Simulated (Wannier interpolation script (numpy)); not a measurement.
# Spin Hall conductivity of Lu

Lu, hexagonal, space group P6₃/mmc (No. 194), a = 3.503 Å and c = 5.551 Å. Bands with spin–orbit coupling from LDA in the unnamed code were turned into Wannier functions on 5 × 5 × 3 k-points and interpolated to 50 × 50 × 30 for the sum, with Fermi occupations at 300 K. Here σ^z_xy means spin along z carried along x by a field along y, in units of (ħ/e) S/cm; papers that use ħ/2e print twice the number. Here x lies along a and z along c.

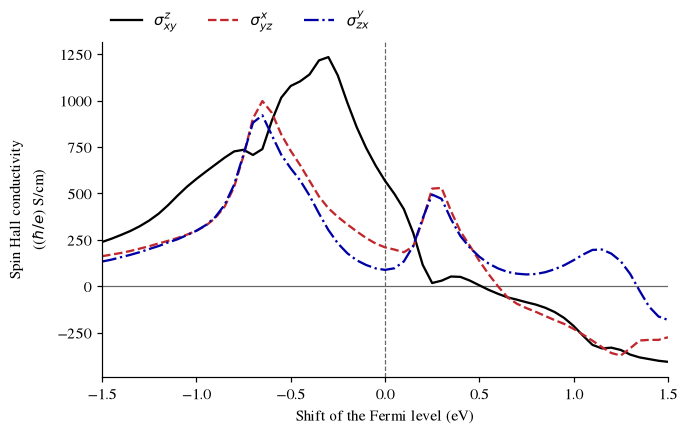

At the Fermi level the component σ^z_xy is 568 (ħ/e) S/cm. It is sensitive to the filling: within 0.1 eV to either side it ranges from 416 to 745 (ħ/e) S/cm. σ^z_xy changes sign at about +0.50 eV. σ^z_xy lies farthest from zero at −0.30 eV, with 1230 (ħ/e) S/cm. Other potentials or Wannier functions can move such values by a tenth or more. Small kinks in the curve can come from the finite mesh. The other components shown are σ^x_yz = 210 and σ^y_zx = 88 (ħ/e) S/cm at the Fermi level, so the response depends on how spin and current lie to the crystal axes. Across the transition series the intrinsic value tends to be negative up to about half filling of the d shell and positive beyond. Lu, with 3 valence electrons, goes against that rule. The horizontal axis shifts the Fermi level through fixed bands, a rough stand-in for doping or alloying. Impurity scattering (skew scattering, side jump) isn't included.

Unless a measurement is named, the values are calculated.

The run (Wannier interpolation script, sums over meshes up to 50×50×30, LDA, spin-orbit, Lu, 2 atoms, k-mesh 5×5×3, cutoff 420 eV) took 97 s on 4 threads of Intel Xeon 6975P-C (Granite Rapids), shared host. The earlier runs whose files it reads are not counted.
